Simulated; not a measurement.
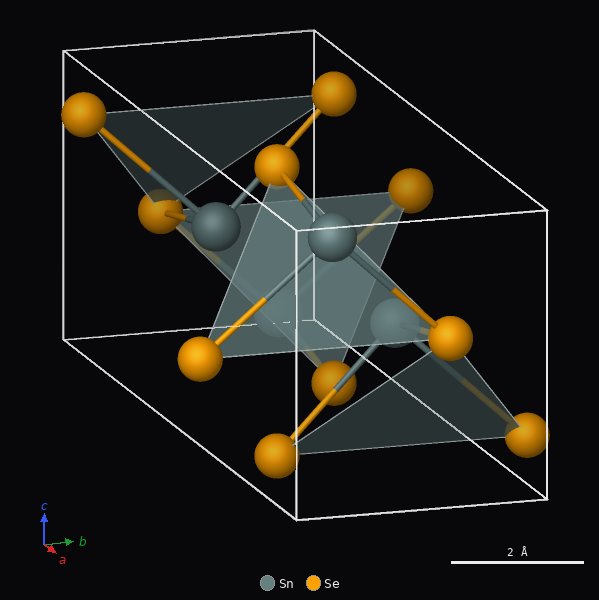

Polyhedral drawing of the structure, looking slightly off an axis. The frame is the conventional unit cell; atoms at its boundary are shown with their periodic copies. A few atoms beyond the faces are included.

SnSe, space group Pnma (No. 62), a = 11.387 Å, b = 4.006 Å, c = 4.547 Å, α = 90.00°, β = 90.00°, γ = 90.00°. The structure comes from a structure listed in the Materials Project. The cell was then strained or its atoms displaced on purpose. It was run through an electronic-structure code as a DFT input.

This one geometry was computed with an electronic-structure code (DFT, plane waves, PAW) at three levels of theory: HSE06, PBE and r2SCAN. It was relaxed with r2SCAN and then strained.

### Which level gives the highest pressure at this volume, and what does that say about its equilibrium volume?

Highest: PBE (4.3 GPa), which points to the largest equilibrium volume. Lowest, with the smallest volume: HSE06 (2.6 GPa). Levels within 0.5 GPa of each other can't be told apart.

### How does the band gap change with the level of theory?

PBE: a gap of 0.33 eV, indirect; r2SCAN: a gap of 0.53 eV, indirect; HSE06: a gap of 0.64 eV, indirect.

### Collect the results in a table.

| level | cutoff (eV) | k-mesh of the run's cell | gap (eV) | pressure (GPa) |
| --- | --- | --- | --- | --- |
| HSE06 | 420 | 2×4×4 | 0.64 | 2.6 |
| PBE | 420 | 2×6×6 | 0.33 | 4.3 |
| r2SCAN | 500 | 2×6×6 | 0.53 | 3.1 |

Gaps are taken on the k-mesh or band path of each run.

Wall times with 8 atoms in the input: PBE single point, 12 s on 2 threads; r2SCAN single point, 26 s on 2 threads; HSE06 single point, 72 s on one NVIDIA H100 GPU, with 2 threads. They ran on 2 threads of AMD EPYC 7R13 (Zen 3), plus one NVIDIA H100 GPU for one of the runs. The times give a sense of scale, and aren't a controlled comparison. The hosts were shared, so the times are rough. The program was a development build.
